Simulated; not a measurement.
# Charge state +2 of H_O in TiO2 (Pbcn)

How does the lattice of TiO2 (Pbcn) respond to H_O at charge +2, and which states lie at the filling edge? The model is a cell of 96 host atoms with 1 O taken out and 1 H put in.

Main program and level: unnamed code; plane-wave PAW DFT, r2SCAN; relaxation and single points of a defect supercell at fixed charge in a uniform background.

## (1) Set-up

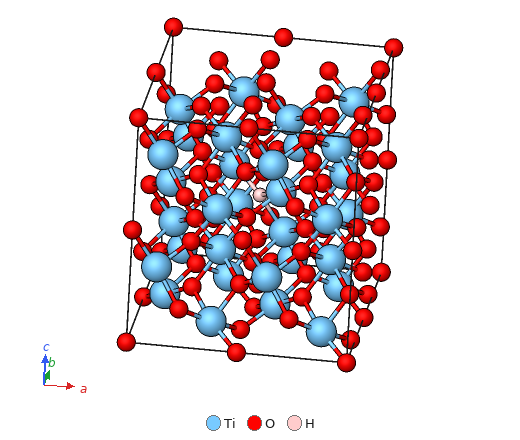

Start, viewed slightly off an axis; titanium blue, oxygen red, hydrogen pink. Bonds to atoms that aren't drawn are left out. Some periodic images of atoms are drawn too.

The cell holds 96 atoms: 32 Ti, 63 O and 1 H. Its edges and angles: a = 9.092 Å, b = 11.028 Å, c = 9.789 Å, α = 90.0°, β = 90.0°, γ = 90.0°. It derives from TiO2 (space group Pbcn). Nearest the centre at fractional (0.386, 0.559, 0.540): H47 at 0.00 Å, Ti39 at 1.87 Å, Ti76 at 1.95 Å, Ti62 at 2.10 Å, O54 at 2.58 Å, O94 at 2.66 Å, O17 at 2.76 Å, O41 at 2.76 Å. The cell carries charge +2.

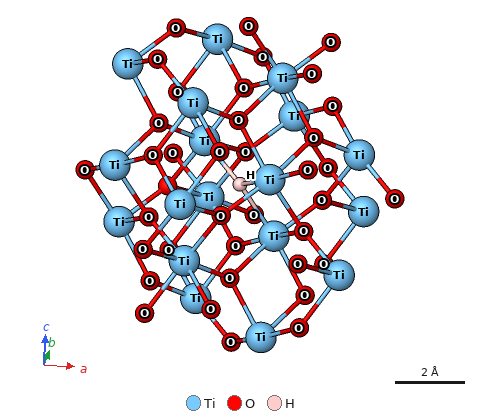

The atoms within 5 Å of the centre.

Known beforehand: the electronic dielectric constant, (8.12, 6.56, 7.66), and the static one, (96.87, 32.60, 88.33), computed on the host (DFPT, PBEsol, on the r2SCAN cell), and a cell off the functional's own equilibrium shifts the ionic part.

The cell's shortest repeat is 9.1 Å.

The run is spin-polarised, with the moment locked to 1 μB.

## (2) Relaxation, r2SCAN

Each atom starts 0.05 Å or so off its site in a random direction. Forces are taken at one point at (¼, ¼, ¼). The cell holds 2 electrons fewer than the neutral one, with a uniform background that keeps it neutral on the whole. The electron count is odd, so at least one spin is unpaired; this run locks the moment at 1 μB.

Input file qp2_M1.relax/input.yaml:

```yaml
crystal:
  lattice:
    - [9.09219236, 0.0, 0.0]
    - [0.0, 11.02767219, 0.0]
    - [0.0, 0.0, 9.78926936]
  atoms:
    - { symbol: Ti, position: [0.25, 0.33790918, 0.375] }
    - { symbol: Ti, position: [0.0, 0.41209082, 0.125] }
[... 3 atom lines left out ...]
    - { symbol: O, position: [0.11443544, 0.44091944, 0.45958336] }
    - { symbol: O, position: [0.38556456, 0.44091944, 0.29041664] }
[... 1 atom line left out ...]
    - { symbol: O, position: [0.36443544, 0.19091944, 0.29041664] }
[... 2 atom lines left out ...]
    - { symbol: O, position: [0.13556456, 0.19091944, 0.45958336] }
    - { symbol: Ti, position: [0.25, 0.33790918, 0.875] }
    - { symbol: Ti, position: [0.0, 0.41209082, 0.625] }
    - { symbol: Ti, position: [0.25, 0.16209082, 0.625] }
[... 1 atom line left out ...]
    - { symbol: O, position: [0.36443544, 0.30908056, 0.54041664] }
[... 1 atom line left out ...]
    - { symbol: O, position: [0.38556456, 0.44091944, 0.79041664] }
    - { symbol: O, position: [0.13556456, 0.30908056, 0.70958336] }
    - { symbol: O, position: [0.36443544, 0.19091944, 0.79041664] }
[... 3 atom lines left out ...]
    - { symbol: Ti, position: [0.25, 0.83790918, 0.375] }
[... 1 atom line left out ...]
    - { symbol: Ti, position: [0.25, 0.66209082, 0.125] }
    - { symbol: Ti, position: [0.0, 0.58790918, 0.375] }
[... 4 atom lines left out ...]
    - { symbol: O, position: [0.36443544, 0.69091944, 0.29041664] }
    - { symbol: O, position: [0.11443544, 0.55908056, 0.20958336] }
[... 1 atom line left out ...]
    - { symbol: O, position: [0.13556456, 0.69091944, 0.45958336] }
    - { symbol: Ti, position: [0.25, 0.83790918, 0.875] }
[... 1 atom line left out ...]
    - { symbol: Ti, position: [0.25, 0.66209082, 0.625] }
    - { symbol: Ti, position: [0.0, 0.58790918, 0.875] }
    - { symbol: O, position: [0.36443544, 0.80908056, 0.54041664] }
[... 2 atom lines left out ...]
    - { symbol: O, position: [0.13556456, 0.80908056, 0.70958336] }
    - { symbol: O, position: [0.36443544, 0.69091944, 0.79041664] }
    - { symbol: O, position: [0.11443544, 0.55908056, 0.70958336] }
    - { symbol: H, position: [0.38556456, 0.55908056, 0.54041664] }
[... 1 atom line left out ...]
    - { symbol: Ti, position: [0.75, 0.33790918, 0.375] }
    - { symbol: Ti, position: [0.5, 0.41209082, 0.125] }
[... 3 atom lines left out ...]
    - { symbol: O, position: [0.61443544, 0.44091944, 0.45958336] }
[... 1 atom line left out ...]
    - { symbol: O, position: [0.63556456, 0.30908056, 0.20958336] }
[... 3 atom lines left out ...]
    - { symbol: O, position: [0.63556456, 0.19091944, 0.45958336] }
[... 1 atom line left out ...]
    - { symbol: Ti, position: [0.5, 0.41209082, 0.625] }
[... 3 atom lines left out ...]
    - { symbol: O, position: [0.61443544, 0.44091944, 0.95958336] }
[... 1 atom line left out ...]
    - { symbol: O, position: [0.63556456, 0.30908056, 0.70958336] }
[... 4 atom lines left out ...]
    - { symbol: Ti, position: [0.75, 0.83790918, 0.375] }
[... 2 atom lines left out ...]
    - { symbol: Ti, position: [0.5, 0.58790918, 0.375] }
[... 1 atom line left out ...]
    - { symbol: O, position: [0.61443544, 0.94091944, 0.45958336] }
[... 3 atom lines left out ...]
    - { symbol: O, position: [0.61443544, 0.55908056, 0.20958336] }
[... 1 atom line left out ...]
    - { symbol: O, position: [0.63556456, 0.69091944, 0.45958336] }
[... 1 atom line left out ...]
    - { symbol: Ti, position: [0.5, 0.91209082, 0.625] }
    - { symbol: Ti, position: [0.75, 0.66209082, 0.625] }
    - { symbol: Ti, position: [0.5, 0.58790918, 0.875] }
[... 3 atom lines left out ...]
    - { symbol: O, position: [0.63556456, 0.80908056, 0.70958336] }
[... 1 atom line left out ...]
    - { symbol: O, position: [0.61443544, 0.55908056, 0.70958336] }
    - { symbol: O, position: [0.88556456, 0.55908056, 0.54041664] }
    - { symbol: O, position: [0.63556456, 0.69091944, 0.95958336] }
  host:
    repeats: [2, 2, 2]
    atoms:
      - { symbol: Ti, position: [0.5, 0.67581836, 0.75] }
      - { symbol: Ti, position: [0.0, 0.82418164, 0.25] }
      # ... 10 more atoms of the perfect host
total_charge: 2
basis:
  ecutwfc: 500
  xc_grid: 2
hamiltonian:
  xc: r2scan
  pseudopotentials: { kind: paw, paw: { folder: soft_1 } }
kpoints:
  mp_grid: { grid: [1, 1, 1], shift: [0.25, 0.25, 0.25] }
magnetization:
  spin_polarized: true
  initial_magnetization: 1
  spin_locking: { lock_magnetization: hard }
scf:
  occupations: { method: fixed }
  max_iter: 80
output:
  forces: true
  charged_corrections:
    epsilon: [8.12, 6.56, 7.66]
    static_epsilon: [96.87, 32.6, 88.33]
    defect_position: [0.385565, 0.559081, 0.540417]
relax:
  f_tol: 0.02
  max_steps: 80
  random_displacement: { amplitude: 0.05, seed: 6200 }
checkpoint:
  write: "../qp2_M1.relax.run"
  compress: false
  write_wavefunctions: true
  write_every: 100000
```

Launch:

```console
dft run input.yaml --threads 4 --pin off --max-ram 15073MiB --backend cpu --events-out ev --progress --plain --runs-dir out
```

Numbers of over 12 decimals in the logs are rounded to 6 here.

The program printed:

```text
[... repeated set-up lines and file paths are left out, and long positions are rounded to six places ...]
Warning: This run holds its total moment fixed (magnetization.spin_locking.lock_magnetization: hard) and mixes its density by anderson or broyden (scf.mixing.algorithm, typed or taken by auto). [...]
Engine: dft, aarch64-unknown-linux-gnu
Pseudopotentials: kind: paw
Pseudopotential: Ti, paw, valence charge 12, recommended cutoff 500 eV (meta_gga), soft_1/Ti.paw
Pseudopotential: O, paw, valence charge 6, recommended cutoff 500 eV (meta_gga), soft_1/O.paw
Pseudopotential: H, paw, valence charge 1, recommended cutoff 500 eV (meta_gga), soft_1/H.paw
Functional definition: r2SCAN
  parameter k0 = 0.174
  parameter k1 = 0.065
  parameter a1 = 4.9479
  exchange = r2scan_x(k0 = k0, k1 = k1, a1 = a1)
  correlation = r2scan_c
Crystal: 96 atoms, lattice volume = 981.528 Å³
Basis set: ecut = 500 eV, 24899 PW (Γ), exchange–correlation on 144×162×144 points (8 copies of the dense FFT grid, shifted against one another)
Bands: 477, of which v1, the nominal top of the filled ones, is band 381 counted from 1 (380 counted from 0)
Symmetry: 1 space group operations
k-points: 1
Non-local potential: Ti, projectors of the file, l = 0: 3, l = 1: 2, l = 2: 3, l = 3: 1
Non-local potential: O, projectors of the file, l = 0: 2, l = 1: 2, l = 2: 1
Non-local potential: H, projectors of the file, l = 0: 2, l = 1: 1
PAW form: soft (Blöchl's): semilocal exchange-correlation on the pseudo side does not see the compensation charge
PAW frozen core: Ti, regenerated for the run's functional (the file was generated under x = pbe(κ = 0.804, μ = 0.219515), c = pbe(β = 0.066725))
PAW frozen core: O, regenerated for the run's functional (the file was generated under x = pbe(κ = 0.804, μ = 0.219515), c = pbe(β = 0.066725))
PAW one-centre angular grid: Ti, 590 points (default); XC on 160 Gauss nodes
PAW one-centre angular grid: O, 302 points (default); XC on 160 Gauss nodes
PAW one-centre angular grid: H, 302 points (default); XC on 160 Gauss nodes
Initial density: superposition of atomic densities (chi_scale 0.1, normalization cell, long waves kept (reshape's long-wave potential 0.31 eV rms))
Starting moments: Σ|m| = 1 μB on 96 of 96 sites
Initial wavefunctions: pseudopotential atomic-orbital guess
Functional: x = r2scan, c = r2scan; τ floored in thin density (d = 2e-4 eV/Å³)
SCF iter   1: F=—  HF=-116142.501709 eV  |F-HF|=—  |Δ(HF+E_count)|=         —  Δρ=4.06e-2 (↑3.98e-2 ↓4.06e-2)  dr2=6.26e1  dr2_τ=2.57e0  dr2_m=2.79e-1  M=1.000 μB ∫|m|=1.076 μB  β_m=1.20  ethr=3.10e-3  ⟨swp⟩=4.0  Hψ=2578  notcnv=0  defer=184
preconditioner: auto → Resta (q_TF=auto, 2.615 Å⁻¹)  ε∞=7.2  [insulator: Δε(μ)=0.252 eV  Ē_g=10.662 eV  n_scr=282 (ndim 8)  ℏωp=26.6 eV  f_vac=0.000  ε∞_Penn≈7.2]
spin=Collinear: Resta preconditioning applied to the charge; magnetization (m = ρ↑ − ρ↓) channel mixes plain (no charge-response kernel on spin).
SCF iter   2: F=—  HF=-116141.579884 eV  |F-HF|=—  |Δ(HF+E_count)|=   9.22e-1  Δρ=2.29e-2 (↑2.29e-2 ↓2.28e-2)  dr2=1.87e1  dr2_τ=2.96e-1  dr2_m=3.13e-3  M=1.000 μB ∫|m|=1.211 μB  β_m=1.20  ethr=3.10e-3  ⟨swp⟩=2.0  Hψ=1531  notcnv=0  defer=183  κ⁻¹=1.0e0(r=1)
SCF iter   3: F=—  HF=-116143.706074 eV  |F-HF|=—  |Δ(HF+E_count)|=    2.13e0  Δρ=1.61e-2 (↑1.51e-2 ↓1.61e-2)  dr2=7.15e0  dr2_τ=1.04e-1  dr2_m=7.43e-2  M=1.000 μB ∫|m|=1.348 μB  β_m=1.20  ethr=2.45e-3  ⟨swp⟩=3.0  Hψ=1285  notcnv=0  defer=188  κ⁻¹=9.4e-2(r=2)
SCF iter   4: F=—  HF=-116144.317212 eV  |F-HF|=—  |Δ(HF+E_count)|=   6.11e-1  Δρ=9.34e-3 (↑9.34e-3 ↓9.10e-3)  dr2=2.57e0  dr2_τ=4.02e-2  dr2_m=1.13e-2  M=1.000 μB ∫|m|=1.403 μB  β_m=1.20  ethr=9.39e-4  ⟨swp⟩=2.0  Hψ=1216  notcnv=0  defer=189  κ⁻¹=4.4e-2(r=3)
SCF iter   5: F=—  HF=-116144.657478 eV  |F-HF|=—  |Δ(HF+E_count)|=   3.40e-1  Δρ=8.99e-3 (↑3.48e-3 ↓8.99e-3)  dr2=1.37e0  dr2_τ=2.54e-2  dr2_m=1.50e-1  M=1.000 μB ∫|m|=1.477 μB  β_m=1.20  ethr=3.38e-4  ⟨swp⟩=2.0  Hψ=1208  notcnv=0  defer=189  κ⁻¹=7.7e-3(r=4)
SCF iter   6: F=—  HF=-116144.642546 eV  |F-HF|=—  |Δ(HF+E_count)|=   1.49e-2  Δρ=4.44e-3 (↑2.78e-3 ↓4.44e-3)  dr2=4.36e-1  dr2_τ=7.16e-3  dr2_m=2.20e-2  M=1.000 μB ∫|m|=1.436 μB  β_m=1.20  ethr=1.80e-4  ⟨swp⟩=2.0  Hψ=1034  notcnv=0  defer=187  κ⁻¹=3.6e-3(r=5)
SCF iter   7: F=—  HF=-116144.663352 eV  |F-HF|=—  |Δ(HF+E_count)|=   2.08e-2  Δρ=3.67e-3 (↑1.57e-3 ↓3.67e-3)  dr2=2.57e-1  dr2_τ=4.10e-3  dr2_m=2.56e-2  M=1.000 μB ∫|m|=1.458 μB  β_m=1.20  ethr=5.73e-5  ⟨swp⟩=2.5  Hψ=1047  notcnv=0  defer=189  κ⁻¹=5.1e-4(r=6)
SCF iter   8: F=—  HF=-116144.671216 eV  |F-HF|=—  |Δ(HF+E_count)|=   7.86e-3  Δρ=2.03e-3 (↑1.11e-3 ↓2.03e-3)  dr2=8.33e-2  dr2_τ=1.66e-3  dr2_m=6.71e-3  M=1.000 μB ∫|m|=1.443 μB  β_m=1.20  ethr=3.38e-5  ⟨swp⟩=2.5  Hψ=777  notcnv=0  defer=189  κ⁻¹=4.6e-4(r=7)
SCF iter   9: F=—  HF=-116144.679704 eV  |F-HF|=—  |Δ(HF+E_count)|=   8.49e-3  Δρ=1.23e-3 (↑6.45e-4 ↓1.23e-3)  dr2=2.90e-2  dr2_τ=5.02e-4  dr2_m=2.60e-3  M=1.000 μB ∫|m|=1.444 μB  β_m=1.20  ethr=1.10e-5  ⟨swp⟩=3.0  Hψ=1016  notcnv=0  defer=189  κ⁻¹=1.7e-4(r=8)
[...]
NSCF: frozen V_eff on 1 k-points
the band table was solved once a step of the walk had ended and its energy, with any forces and stress, was formed, with the checks that follow a solve (3652 applications of the Hamiltonian). They found nothing against the state; [...]
iter 1 solved again at ethr=6.60e-12 eV; its pass at ethr=3.10e-3 eV (dr2=5.02e-8 eV) is discarded
SCF iter   1: F=—  HF=-116147.061977 eV  |F-HF|=—  |Δ(HF+E_count)|=         —  Δρ=1.35e-6 (↑1.24e-6 ↓1.35e-6)  dr2=5.02e-8  dr2_τ=6.89e-10  dr2_m=2.90e-10  M=1.000 μB ∫|m|=1.258 μB  β_m=1.20  ethr=6.60e-12  ⟨swp⟩=1.0  Hψ=2648  notcnv=0
SCF iter   2: F=-116147.061977 eV  HF=-116147.061977 eV  |F-HF|=5.52e-9  |Δ(HF+E_count)|=   7.28e-9  Δρ=9.88e-7 (↑9.64e-7 ↓9.88e-7)  dr2=3.24e-8  dr2_τ=3.31e-10  dr2_m=2.64e-11  M=1.000 μB ∫|m|=1.258 μB  ethr=6.59e-12  ⟨swp⟩=2.0  Hψ=1721  notcnv=0
SCF 18 converged in 2 iterations: F = -116147.061977 eV  dr2 = 3.24e-8
NSCF: frozen V_eff on 1 k-points
the band table was solved once a step of the walk had ended and its energy, with any forces and stress, was formed, with the checks that follow a solve (2625 applications of the Hamiltonian). They found nothing against the state; [...]
SCF converged after 2 iterations
Stability not checked: this state was not tested for a lower state beside it, because the mixer in use, unlike msr1, does not test its closes by its own steps (another_mixer; see scf.mixing.algorithm and scf.lower_state_search)
Magnetization: 1.0000 μB (381.0000 up, 380.0000 down)
Absolute magnetization: 1.2595 μB (∫|ρ↑−ρ↓|, with the PAW one-centre terms)
Spin contamination: 0.0103 ħ² per cell (⟨S²⟩ above its minimum at these occupations)
Per-site moments (μB) at R_I (Å): [(-0.000261542, 0.766498), (-0.000328613, 0.766154), (-0.000753116, 0.773090), [... 93 left out ...]
Free energy (F): -116147.061977 eV
Harris-Foulkes:  -116147.061977 eV  (|F-HF|=5.52e-9)
Internal energy: -116147.061977 eV  (E = F + TS)
E sigma→0 (E₀):  -116147.061977 eV
Fermi energy:    8.424425 (↑ 8.417461, ↓ 8.424425) eV
--- Per-component energies (eV) ---
  E_band       = -6924.213758
  E_kinetic    = 19601.495850
  E_local      = -49681.502130  (includes V_loc(G=0)·N_el)
  E_nonlocal   = 5030.178004
  E_hartree    = 18715.953863
  E_xc         = -8106.624721
  E_vxc        = -11647.274475  (∫ρ·V_xc dr)
  E_paw        = -43897.469820  (= ΣΔE_a)
  E_vpaw       = -8403.970218  (= ΣTr[D̂ρ^β])
  E_aug_tail   = 0.016248  (compensation charges beyond the density's cutoff)
  E_vtau       = 744.936212  (kinetic-family band-sum trace: ∫τ·v_τ [+ j·A + Jᵃ·Aᵃ] dr)
  E_ewald      = -57798.986375
  E_core_change = -10.122895  (= ΣΔE_core)
  E_smearing   = -0.000000  (= −TS)
  E_closure    = -0.000000  (closes the sum)
  E_deformation_potential = 38.151977  (in the stress; not in F)
  Σ components = -116147.061977   (vs F -116147.061977, Δ=0.00e0)
--- Forces (eV/Å), atoms counted from 1 ---
  atom   1  Ti     0.00002790     0.00212180    -0.00811947
  atom   2  Ti     0.00215104    -0.00381451    -0.00237773
  [... 4 atoms left out ...]
  atom   7  O     -0.00889599    -0.00509168     0.01011255
  [... 9 atoms left out ...]
  atom  17  O     -0.00724468     0.00420609    -0.00861077
  [... 1 atom left out ...]
  atom  19  O     -0.00200067     0.00259408    -0.00129332
  [... 19 atoms left out ...]
  atom  39  Ti     0.00943345    -0.00865830    -0.00284002
  [... 1 atom left out ...]
  atom  41  O     -0.00260131     0.00493426    -0.00503445
  [... 5 atoms left out ...]
  atom  47  H     -0.01090301    -0.00538750    -0.00591109
  [... 6 atoms left out ...]
  atom  54  O      0.00223158    -0.00418055    -0.00237953
  [... 7 atoms left out ...]
  atom  62  Ti     0.00962189     0.00182798    -0.00421448
  [... 13 atoms left out ...]
  atom  76  Ti    -0.00169033    -0.00657105     0.00875677
  [... 17 atoms left out ...]
  atom  94  O      0.00449348     0.00584602     0.00425734
  [... 2 atoms left out ...]
  max |Σ_I F_I| component: 3.51e-3 eV/Å
--- Charged-cell corrections in eV (Makov–Payne, q = +2.000 e, ε = [96.870, 32.600, 88.330]) ---
  F (periodic)     = -116147.061977  (uncorrected; the corrections below are reported, never added to it)
  E_corr1          = +0.101681  (monopole, q²α_M/2ε̄L, of the cell on which ε is isotropic)
  F Makov-Payne    = -116146.960296  (F + E_corr1; no measured alignment; for a localised charge, not one spread in a band: unchecked)
  no potential alignment in this run, which stands beside a crystal: run the host's input off dft write-host-input, and read the two finished runs by dft place-levels (neither reads a slab, a wire or a sheet, whose cell leaves a vacuum)
--- Band table (eV) ---
  k-point 0 ↑: bands = ["-50.1372", "-50.1243", "-50.1117", "-50.1083", [... 469 left out ...] "13.4447", "13.4947", "13.5789", "13.5961"]
  k-point 0 ↓: bands = ["-50.1386", "-50.1336", "-50.1222", "-50.1169", [... 469 left out ...] "13.4458", "13.4986", "13.5817", "13.5990"]
--- Relaxed structure (17 steps of the walk, 16 accepted, 0 SCFs on fresh bases) ---
  F+E_penalty+E_count = -116147.06197728 eV   max|allowed force component| = 1.659e-2 eV/Å
  atoms:
    - { symbol: Ti, position: [0.250356, 0.339055, 0.376787] }
    - { symbol: Ti, position: [0.002557, 0.411050, 0.125695] }
    [... 4 atoms left out ...]
    - { symbol: O, position: [0.385223, 0.442466, 0.291437] }
    [... 9 atoms left out ...]
    - { symbol: O, position: [0.362529, 0.310870, 0.541535] }
    [... 1 atom left out ...]
    - { symbol: O, position: [0.382867, 0.441983, 0.787411] }
    [... 19 atoms left out ...]
    - { symbol: Ti, position: [0.233253, 0.675316, 0.630171] }
    [... 1 atom left out ...]
    - { symbol: O, position: [0.364880, 0.806373, 0.539551] }
    [... 5 atoms left out ...]
    - { symbol: H, position: [0.387047, 0.560627, 0.538923] }
    [... 6 atoms left out ...]
    - { symbol: O, position: [0.610145, 0.442121, 0.460046] }
    [... 7 atoms left out ...]
    - { symbol: Ti, position: [0.505288, 0.408916, 0.628995] }
    [... 13 atoms left out ...]
    - { symbol: Ti, position: [0.507078, 0.587385, 0.366168] }
    [... 17 atoms left out ...]
    - { symbol: O, position: [0.609463, 0.557452, 0.706897] }
    [... 2 atoms left out ...]
```

It took 28 min on 4 threads of Arm Neoverse V2, shared host; peak memory 6.8 GiB; 1.9 h of CPU time.

The steps of the relaxation:

| step | energy less that of the first step (eV) | largest force component (eV/Å) |
| --- | --- | --- |
| 1 | 0.0000 | 2.4320 |
| 2 | -1.7226 | 0.8027 |
| 3 | -2.0363 | 0.7745 |
| 4 | -2.1884 | 0.3063 |
| 5 | -1.9214 | 1.2166 |
| 6 | -2.2895 | 0.1767 |
| 7 | -2.3181 | 0.2161 |
| 8 | -2.3382 | 0.1571 |
| 9 | -2.3557 | 0.1026 |
| 10 | -2.3644 | 0.0774 |
| 11 | -2.3676 | 0.0547 |
| 12 | -2.3696 | 0.0569 |
| 13 | -2.3712 | 0.0478 |
| 14 | -2.3736 | 0.0546 |
| 15 | -2.3751 | 0.0444 |
| 16 | -2.3771 | 0.0239 |
| 17 | -2.3775 | 0.0166 |

Relaxation step 5 was tried and not accepted.

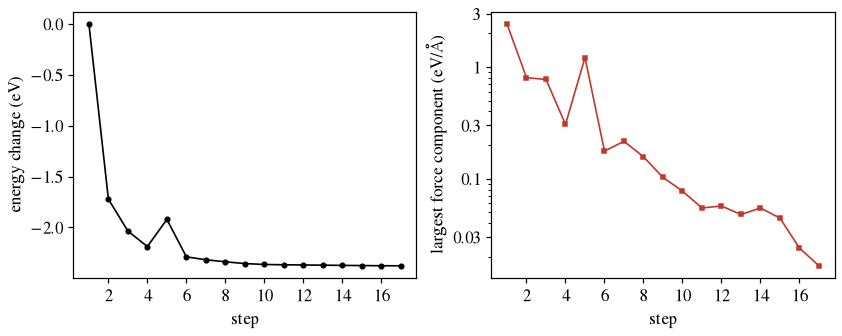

Energy and largest force along the relaxation.

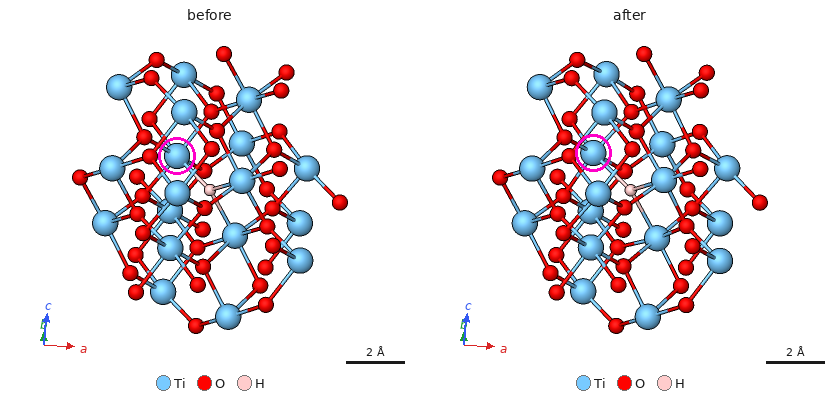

Before and after: the atoms that start within 5 Å of the centre. Ti39, which moves most, is ringed if it is among them.

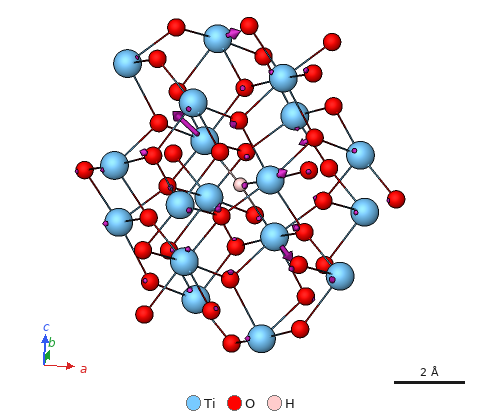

Displacements in the relaxation from the typed sites near the centre, exaggerated, the mean shift taken out; the longest in the cell stands for 0.22 Å.

The atoms that moved most (Å, from the sites as typed, ahead of the random displacement, the mean shift of all atoms taken out):

| atom | dx | dy | dz | length |
| --- | --- | --- | --- | --- |
| Ti39 | -0.151 | 0.154 | 0.055 | 0.223 |
| Ti16 | 0.135 | -0.125 | 0.063 | 0.194 |
| Ti63 | -0.069 | -0.008 | -0.087 | 0.112 |
| O72 | 0.083 | -0.012 | -0.066 | 0.106 |
| Ti76 | 0.065 | 0.002 | -0.082 | 0.105 |
| Ti37 | 0.072 | -0.027 | 0.042 | 0.088 |
| Ti38 | -0.059 | 0.044 | -0.033 | 0.081 |
| Ti62 | 0.049 | -0.027 | 0.043 | 0.071 |

The largest force component ends at 0.0166 eV/Å, within the tolerance of 0.02 eV/Å. The energy fell by 2.38 eV, counted from the randomly displaced start.

Neighbours of H47 at the end:

| atom | distance (Å) |
| --- | --- |
| Ti76 | 2.034 |
| Ti39 | 2.086 |
| Ti62 | 2.175 |
| O54 | 2.534 |
| O94 | 2.607 |
| O41 | 2.717 |
| O7 | 2.751 |
| O19 | 2.762 |
| O17 | 2.763 |
| O84 | 2.767 |
| O36 | 2.789 |
| O33 | 2.817 |

(Continued in part 2 of 2.)

[Logs are printed without paths, hosts, clocks, repeated set-up lines and the standing remarks that a program may print on its own settings, such as how far it seeks lower states.]

[Hosts, paths, dates, database ids (printed as entryN), source tags and the programs' standing remarks are cut or masked in the printed files.]

[A defect's name tells the site on which it was built; relaxed atoms can leave that site.]

[For some hosts the program warned that the k-mesh of the response run may be too coarse for force constants and the static dielectric constant; such warnings are not shown here.]
